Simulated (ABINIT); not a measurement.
# Band structures of AgCl and AgBr

AgCl and AgBr in one structure type (Fm3̄m), both computed with PBE in ABINIT. They differ in one element alone, Cl and Br, which stand in one column of the periodic table. Each panel has its zero at its own valence-band top.

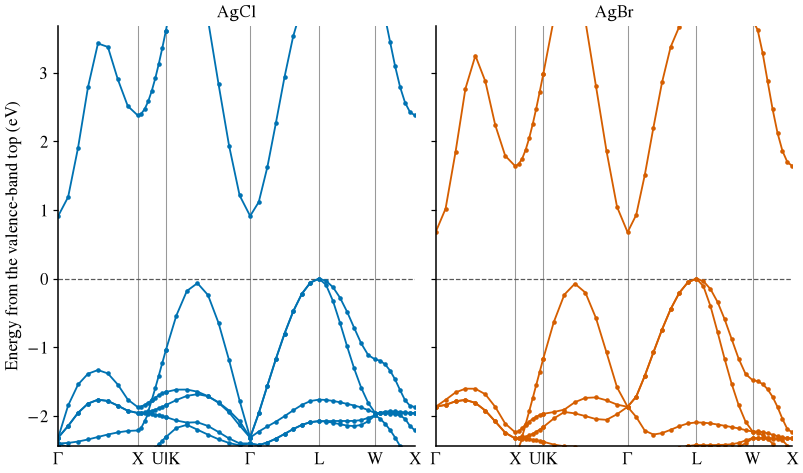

| compound | a (Å) | gap on the path (eV) | kind | valence top | conduction bottom |
| --- | --- | --- | --- | --- | --- |
| AgCl | 5.55 | 0.91 | indirect | L | Γ |
| AgBr | 5.77 | 0.68 | indirect | L | Γ |

From AgCl to AgBr the gap falls, from 0.91 to 0.68 eV. Both gaps are indirect on this path. Spin–orbit coupling is left out, which matters most for the heaviest of them.

Wall times in the study that this comes from, which may hold more runs than are used here (ABINIT, PBE, 2 atoms, cutoff 37 Ha), on shared hosts:

| run | formula | k-mesh | hardware | wall time |
| --- | --- | --- | --- | --- |
| SCF | AgCl | 6×6×6 | 8 MPI ranks of Arm Neoverse N1 | 12 s |
| bands | AgCl | – | 8 MPI ranks of Arm Neoverse N1 | 19 s |
| SCF | AgBr | 6×6×6 | 8 MPI ranks of Arm Neoverse V2 | 6.8 s |
| bands | AgBr | – | 8 MPI ranks of Arm Neoverse V2 | 10 s |

Each time is that of one step. Some steps read the files of earlier runs, which need not all be listed here.
